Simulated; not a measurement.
# CsI: how the Seebeck coefficient falls with doping

CsI (space group Pm3̄m, No. 221); a = 4.567 Å. Bands from Quantum ESPRESSO (LDA, 12 × 12 × 12 k-points) were interpolated to a fine mesh. The Boltzmann equation is solved for rigid bands with a constant relaxation time τ.

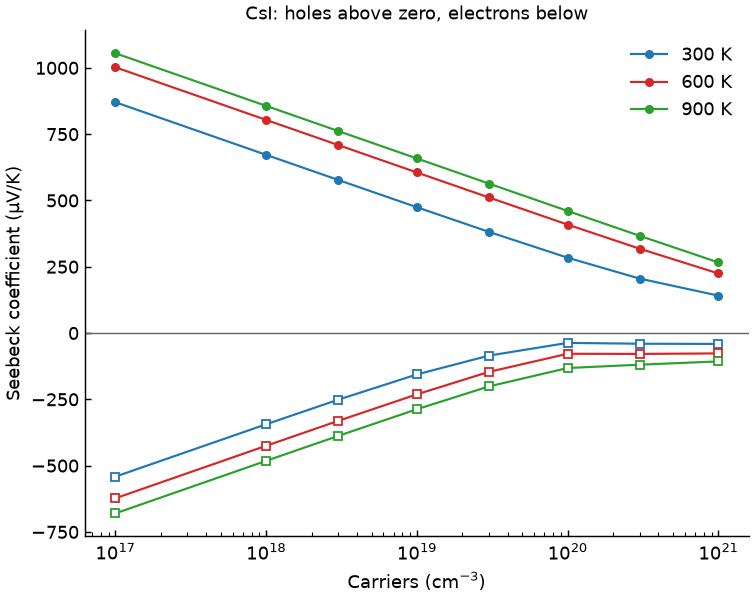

With 10²⁰ carriers per cm³ at 300 K, holes give 284 µV/K and electrons −37 µV/K. The larger value goes with the band edge that holds more states: the density-of-states masses at 300 K are 3.5 m_e for holes and 0.32 m_e for electrons, all valleys counted. At every doping shown |S| is larger at 900 K than at 300 K. The bands have no spin–orbit coupling, which in a crystal with I shifts and splits the band edges somewhat.

Unless a measurement is named, the values are calculated.

Wall times in the study that this comes from, which may hold more runs than are used here (Quantum ESPRESSO's pw.x, LDA, CsI, 2 atoms, cutoff 70 Ry), all on 4 MPI ranks of Arm Neoverse V1, shared host:

| run | k-mesh | dense mesh | wall time |
| --- | --- | --- | --- |
| SCF | 6×6×6 | – | 7.3 s |
| states at fixed density | 12×12×12 | 12×12×12 | 37 s |
| bands at fixed density | – | – | 91 s |

Each time is that of one step. Some steps read the files of earlier runs, which need not all be listed here.

[This study's Quantum ESPRESSO runs used version 7.5.]
